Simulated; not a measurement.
# Bands of N₂ along high-symmetry lines

N₂ (space group P6₃/mmc, No. 194), with a = 3.517 Å and c = 6.847 Å. The bands below were computed with LDA (a plane-wave cutoff of 420 eV and 9 × 9 × 4 k-points). Dots are the computed points. Zero is the top of the valence band.

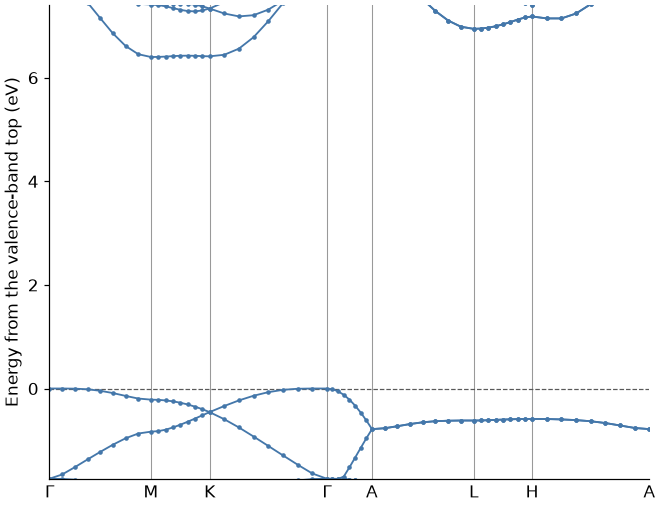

On the lines shown, the highest filled state is at Γ, the lowest empty one at M. That makes an indirect gap of 6.40 eV. Vertical transitions start at 6.61 eV, at M. Another minimum, at K, lies only 13 meV higher. LDA as a rule gives too small a gap, so the measured one is probably larger. The structure is taken as given: this run doesn't tell whether it is the form that the compound takes at room conditions.

Run times and hardware (LDA, N, 4 atoms, k-mesh 9×9×4, cutoff 420 eV), all on 2 threads of Arm Neoverse V1, shared host:

| run | dense mesh | wall time |
| --- | --- | --- |
| cell relaxation | – | 12 s |
| SCF, dense-mesh levels and bands, from a saved state | 18×18×8 | 5.3 s |
